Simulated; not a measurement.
# KMnAs: constrained or rigid moments?

KMnAs, tetragonal, space group P4/nmm (No. 129); a = 4.372 Å and c = 7.975 Å. Both sets of couplings belong to the same antiferromagnetic state, calculated with the PBEsol functional (a plane-wave cutoff of 420 eV and 8 × 8 × 4 k-points). One comes from small turns of the moments, whose directions were held while everything else could respond; the other from the magnetic force theorem: the moments turn rigidly by small angles and nothing else responds. Energies follow E = −Σ J(ij) e(i)·e(j) with each pair counted twice, so J > 0 favours parallel moments.

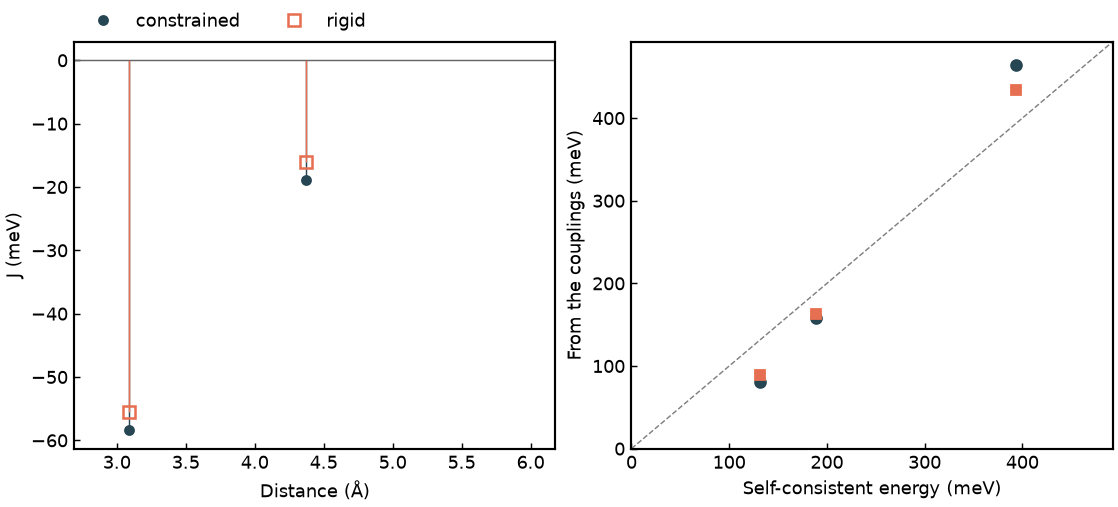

At 3.09 Å, where coupling is strongest, J is −58.4 meV with constrained and −55.5 meV with rigid moments. The second plot sets the energies of three other collinear orders, as the couplings predict them, against self-consistent runs (all per magnetic atom and from this state). The constrained set is off by 70.9 meV at most, the rigid one by 43.0 meV, and the rigid set is closer for every order, which can also be errors that cancel. Rigid moments are the cheaper approximation; they can miss the size of a coupling and at times its sign. Whether the real crystal orders in this way isn't compared here. The cell is a computed one from the Materials Project, not a measured one.

Run times and hardware (PBEsol, spin-polarised, KMnAs, cutoff 420 eV), all on 4 threads of Arm Neoverse V2, shared host:

| run | atoms | k-mesh | runs | wall time |
| --- | --- | --- | --- | --- |
| SCF | 6 | 8×8×4 | 1 | 13 s |
| SCF | 12 | 4×8×4 | 1 | 24 s |
| SCF | 12 | 8×4×4 | 1 | 23 s |
| SCF, exchange couplings and bands, from a saved state | 6 | 8×8×4 | 2 | 97 s to 13 min each |

Each time is that of one step. Some steps read the files of earlier runs, which need not all be listed here.
